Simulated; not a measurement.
# NiSi₂ (charge +6): single-point calculation

The run: single-point calculation of NiSi₂ (Fm-3m, 3 atoms in the cell, total charge +6). Method and program: DFT, r2SCAN, plane waves, PAW, no spin polarisation.

The structure derives from an entry of the Crystallography Open Database. Some settings of this run were made unusual or wrong on purpose. Figures and captions count atoms from 1; the log counts them from 0 in places.

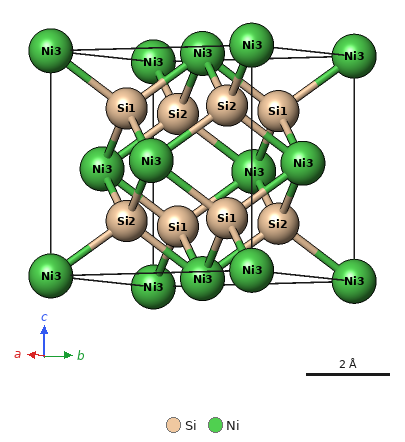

Figure 1. The input geometry (ball-and-stick view of the cell 4 times as large as that of the calculation, set on its symmetry axes, seen at an oblique angle; atoms are numbered from 1 in the order of the input). An atom can appear more than once, as a periodic image.

Input file:
```yaml
crystal:
  lattice:
    - [0.0, 2.7196983856, 2.7196983856]
    - [2.7196983856, 0.0, 2.7196983856]
    - [2.7196983856, 2.7196983856, 0.0]
  atoms:
    - { symbol: Si, position: [0.25, 0.25, 0.25] }
    - { symbol: Si, position: [0.75, 0.75, 0.75] }
    - { symbol: Ni, position: [0.0, 0.0, 0.0] }
basis:
  ecutwfc: 500
kpoints:
  mp_grid: { grid: [14, 14, 14] }
hamiltonian:
  xc: r2scan
scf:
  occupations: { method: gaussian, width: 0.1 }
  max_iter: 60
output:
  forces: true
  eigenvalues: true
  stress: true
total_charge: 6
```

Machine: 1 thread of Arm Neoverse V1, 24 GiB of memory available, shared host.

Launched with:
```bash
dft run input.yaml --threads 1 --pin off --max-ram 2560MiB --backend cpu --events-out ev --progress --plain --runs-dir out
```

Log:
```
Engine: dft, aarch64-unknown-linux-gnu
Pseudopotentials: kind: paw
Pseudopotential: Si, paw, valence charge 4, recommended cutoff 500 eV (meta_gga), Si.paw
Pseudopotential: Ni, paw, valence charge 18, recommended cutoff 500 eV (meta_gga), Ni.paw
Functional definition: r2SCAN
  parameter k0 = 0.174
  parameter k1 = 0.065
  parameter a1 = 4.9479
  exchange = r2scan_x(k0 = k0, k1 = k1, a1 = a1)
  correlation = r2scan_c
Crystal: 3 atoms, lattice volume = 40.234 Å³
Basis set: ecut = 500 eV, 965 PW (Γ), exchange–correlation on 120×120×120 points (64 copies of the dense FFT grid, shifted against one another)
Bands: 14, of which v1, the nominal top of the filled ones, is band 10 counted from 1 (9 counted from 0)
Symmetry: 48 space group operations
Space group: Fm-3m (ITA 225), of the structure as read, at distance tolerance 3.4e-5 Å
k-points: 104 of 2744
Non-local potential: Si, projectors of the file, l = 0: 2, l = 1: 2, l = 2: 2
Non-local potential: Ni, projectors of the file, l = 0: 3, l = 1: 2, l = 2: 3, l = 3: 1
PAW form: soft (Blöchl's): semilocal exchange-correlation on the pseudo side does not see the compensation charge
PAW frozen core: Si, regenerated for the run's functional (the file was generated under x = pbe(κ = 0.804, μ = 0.2195149727645171), c = pbe(β = 0.06672455060314922))
PAW frozen core: Ni, regenerated for the run's functional (the file was generated under x = pbe(κ = 0.804, μ = 0.2195149727645171), c = pbe(β = 0.06672455060314922))
PAW one-centre angular grid: Si, 302 points (default); XC on 160 Gauss nodes
PAW one-centre angular grid: Ni, 590 points (default); XC on 160 Gauss nodes
Initial density: superposition of atomic densities (neutral atoms scaled as one to the charged cell's electrons: chi_scale 0, normalization atom), corrected by the library's trained network
Initial wavefunctions: pseudopotential atomic-orbital guess
Functional: x = r2scan, c = r2scan; τ floored in thin density (d = 2e-4 eV/Å³)
SCF iter   1: F=—  HF=-7458.919466 eV  |F-HF|=—  |Δ(HF+E_count)|=         —  Δρ=1.38e0  dr2=5.33e2  dr2_τ=1.17e0  ethr=1.77e-3  ⟨swp⟩=6.5  Hψ=11066  notcnv=0
preconditioner: auto → none  [insulator: Δε(μ)=4.654 eV  Ē_g=9.798 eV  σ=0.100 eV  W_gap=1.00  n_scr=14 (ndim 8)  ℏωp=8.3 eV  f_vac=0.000  D(μ)=0.00/eV (n_scr^D=0)  ε∞_Penn≈1.7]
SCF iter   2: F=—  HF=-7211.035540 eV  |F-HF|=—  |Δ(HF+E_count)|=    2.48e2  Δρ=9.65e-1  dr2=2.58e2  dr2_τ=3.79e0  ethr=1.77e-3  ⟨swp⟩=9.7  Hψ=10254  notcnv=0  defer=20
SCF iter   3: F=—  HF=-7228.353966 eV  |F-HF|=—  |Δ(HF+E_count)|=    1.73e1  Δρ=7.09e-1  dr2=1.52e2  dr2_τ=7.13e-1  ethr=1.77e-3  ⟨swp⟩=6.7  Hψ=7937  notcnv=0  defer=6
SCF iter   4: F=—  HF=-7183.358285 eV  |F-HF|=—  |Δ(HF+E_count)|=    4.50e1  Δρ=1.04e-1  dr2=4.38e0  dr2_τ=8.95e-2  ethr=1.77e-3  ⟨swp⟩=6.1  Hψ=5654  notcnv=0  defer=8
SCF iter   5: F=—  HF=-7193.272967 eV  |F-HF|=—  |Δ(HF+E_count)|=    9.91e0  Δρ=6.54e-1  dr2=1.38e2  dr2_τ=8.72e-1  ethr=1.77e-3  ⟨swp⟩=6.3  Hψ=5505  notcnv=0  defer=9  recentre
SCF iter   6: F=—  HF=-7186.446997 eV  |F-HF|=—  |Δ(HF+E_count)|=    6.83e0  Δρ=3.20e-1  dr2=3.04e1  dr2_τ=8.90e-2  ethr=1.77e-3  ⟨swp⟩=5.3  Hψ=4737  notcnv=0  defer=4
SCF iter   7: F=—  HF=-7186.216983 eV  |F-HF|=—  |Δ(HF+E_count)|=   2.30e-1  Δρ=2.85e-1  dr2=2.41e1  dr2_τ=9.12e-2  ethr=1.77e-3  ⟨swp⟩=2.2  Hψ=2662  notcnv=0  defer=2
SCF iter   8: F=—  HF=-7185.031236 eV  |F-HF|=—  |Δ(HF+E_count)|=    1.19e0  Δρ=1.36e-1  dr2=5.32e0  dr2_τ=1.70e-2  ethr=1.77e-3  ⟨swp⟩=4.2  Hψ=3132  notcnv=0  defer=3
SCF iter   9: F=—  HF=-7185.287162 eV  |F-HF|=—  |Δ(HF+E_count)|=   2.56e-1  Δρ=1.46e-1  dr2=6.89e0  dr2_τ=4.73e-2  ethr=1.77e-3  ⟨swp⟩=4.3  Hψ=3986  notcnv=0  defer=2
SCF iter  10: F=—  HF=-7185.217635 eV  |F-HF|=—  |Δ(HF+E_count)|=   6.95e-2  Δρ=1.36e-1  dr2=6.04e0  dr2_τ=2.85e-2  ethr=1.77e-3  ⟨swp⟩=1.3  Hψ=2325  notcnv=0  defer=2
SCF iter  11: F=—  HF=-7184.879498 eV  |F-HF|=—  |Δ(HF+E_count)|=   3.38e-1  Δρ=7.79e-2  dr2=2.01e0  dr2_τ=1.06e-2  ethr=1.77e-3  ⟨swp⟩=2.8  Hψ=2368  notcnv=0  defer=2
SCF iter  12: F=—  HF=-7184.729104 eV  |F-HF|=—  |Δ(HF+E_count)|=   1.50e-1  Δρ=1.91e-2  dr2=1.20e-1  dr2_τ=4.56e-4  ethr=1.77e-3  ⟨swp⟩=2.2  Hψ=2707  notcnv=0  defer=2
SCF iter  13: F=—  HF=-7184.720193 eV  |F-HF|=—  |Δ(HF+E_count)|=   8.91e-3  Δρ=2.44e-3  dr2=1.23e-3  dr2_τ=5.89e-6  ethr=5.99e-4  ⟨swp⟩=2.1  Hψ=1807  notcnv=0  defer=2
SCF iter  14: F=—  HF=-7184.720214 eV  |F-HF|=—  |Δ(HF+E_count)|=   2.11e-5  Δρ=1.10e-3  dr2=4.43e-4  dr2_τ=1.00e-6  ethr=6.16e-6  ⟨swp⟩=2.1  Hψ=2106  notcnv=0  defer=2
SCF iter  15: F=—  HF=-7184.720239 eV  |F-HF|=—  |Δ(HF+E_count)|=   2.48e-5  Δρ=8.61e-4  dr2=2.55e-4  dr2_τ=1.33e-6  ethr=2.21e-6  ⟨swp⟩=1.1  Hψ=1472  notcnv=0  defer=2
SCF iter  16: F=—  HF=-7184.720239 eV  |F-HF|=—  |Δ(HF+E_count)|=   2.02e-7  Δρ=1.88e-4  dr2=1.26e-5  dr2_τ=8.45e-8  ethr=1.28e-6  ⟨swp⟩=1.1  Hψ=1463  notcnv=0  defer=2
SCF iter  17: F=—  HF=-7184.720241 eV  |F-HF|=—  |Δ(HF+E_count)|=   2.23e-6  Δρ=7.14e-6  dr2=1.57e-8  dr2_τ=4.14e-9  ethr=5.00e-10  ⟨swp⟩=7.8  Hψ=11573  notcnv=0
SCF iter  18: F=-7184.720241 eV  HF=-7184.720241 eV  |F-HF|=3.27e-8  |Δ(HF+E_count)|=   2.24e-8  Δρ=7.83e-6  dr2=1.21e-8  dr2_τ=1.39e-9  ethr=7.87e-11  ⟨swp⟩=2.8  Hψ=5715  notcnv=0
SCF 1 converged in 18 iterations: F = -7184.720241 eV  dr2 = 1.21e-8
  greatest PAW one-centre occupation: 1.000 electrons in one spin orbital (limit 2), on the Ni atom at site 2 (counted from 0), in its partial waves of l = 0
```

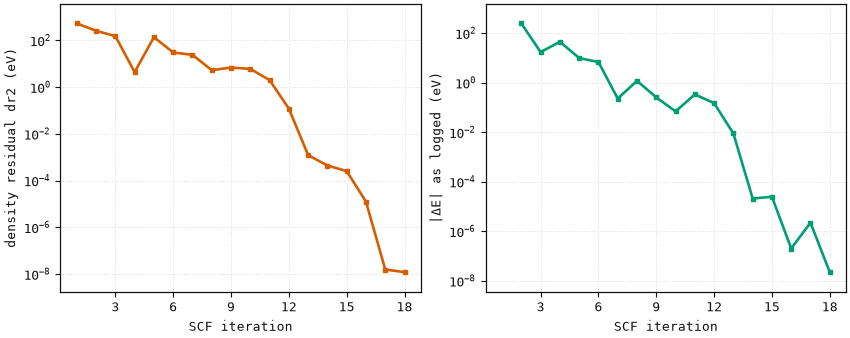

Figure 2. Convergence of the self-consistent field: density residual dr2 and size of the energy change against the SCF iteration. The residual comes down, with one marked jump up, by a factor of about 30, at step 5.

```
SCF converged after 18 iterations
Free energy (F): -7184.720241 eV
Harris-Foulkes:  -7184.720241 eV  (|F-HF|=3.27e-8)
Internal energy: -7184.700158 eV  (E = F + TS)
E sigma→0 (E₀):  -7184.710199 eV
Entropy (-TS):   -0.020084 eV (-6.695 meV/atom)
Fermi energy:    7.726193 eV
--- Per-component energies (eV) ---
  E_band       = -463.345158
  E_kinetic    = 282.778258
  E_local      = -4887.822142  (includes V_loc(G=0)·N_el)
  E_nonlocal   = 634.567542
  E_hartree    = 2081.058598
  E_xc         = -123.046402
  E_vxc        = -134.407413  (∫ρ·V_xc dr)
  E_paw        = -2659.454969  (= ΣΔE_a)
  E_vpaw       = -529.077838  (= ΣTr[D̂ρ^β])
  E_aug_tail   = 0.000277  (compensation charges beyond the density's cutoff)
  E_vtau       = 8.508418  (kinetic-family band-sum trace: ∫τ·v_τ [+ j·A + Jᵃ·Aᵃ] dr)
  E_ewald      = -2512.328385
  E_core_change = -0.452935  (= ΣΔE_core)
  E_smearing   = -0.020084  (= −TS)
  E_closure    = -0.000000  (closes the sum)
  E_deformation_potential = 119.748559  (in the stress; not in F)
  Σ components = -7184.720241   (vs F -7184.720241, Δ=0.00e0)
--- Forces (eV/Å), atoms counted from 1 ---
  atom   1  Si    -0.00000000     0.00000000    -0.00000000
  atom   2  Si     0.00000000     0.00000000    -0.00000000
  atom   3  Ni    -0.00000000     0.00000000     0.00000000
  max |Σ_I F_I| component: 3.47e-18 eV/Å
--- Stress (GPa, compression-positive) ---
      129.482812      -0.000000      -0.000000
        0.000000     129.482812       0.000000
        0.000000       0.000000     129.482812
  P = ⅓ Tr σ = 129.4828 GPa (1294.828 kbar)
--- Band table (eV; the first three rows and the last of 104) ---
  k-point 0: bands = ["-98.3315", "-57.0140", "-57.0140", "-57.0140", "0.5923", "6.6208", "6.6208", "6.6208", "7.5017", "7.5017", "14.4100", "15.1954", "15.1954", "15.1954"]
  k-point 1: bands = ["-98.3315", "-57.0140", "-57.0140", "-57.0140", "0.6693", "6.5805", "6.6370", "6.6370", "7.4997", "7.4997", "13.6449", "14.9874", "14.9874", "15.2268"]
  k-point 2: bands = ["-98.3315", "-57.0141", "-57.0140", "-57.0140", "0.8986", "6.4634", "6.6820", "6.6820", "7.4959", "7.4959", "12.2617", "14.5571", "14.5571", "15.3655"]
  k-point 103: bands = ["-98.3315", "-57.0145", "-57.0144", "-57.0143", "5.0371", "5.2609", "6.7570", "7.1481", "7.3488", "7.8102", "7.9420", "8.2437", "9.9434", "15.5911"]
```

Outcome:

| quantity | value |
| --- | --- |
| outcome | converged |
| space group (tolerance 0.01 Å) | Fm-3m (225) |
| electrons treated | 20 |
| free energy | −7184.7202 eV |
| Fermi energy | 7.726 eV |
| gap on the k-point mesh | none (metallic) |
| pressure | 129.48 GPa |
| largest force (length of the vector) | under 0.001 eV/Å |
| wall time | 19 s |
| peak memory | 0.47 GiB |

Diagnosis:

This input holds a deliberate fault: a charge that the system can't hold (`total_charge`). The cell cannot bind or give up so many electrons; the background charge dominates. The run converged all the same; its numbers are those of the faulty input and shouldn't be used. The cell is charged and computed with a neutralising background, so its energy and pressure depend on the cell and aren't those of a real crystal.
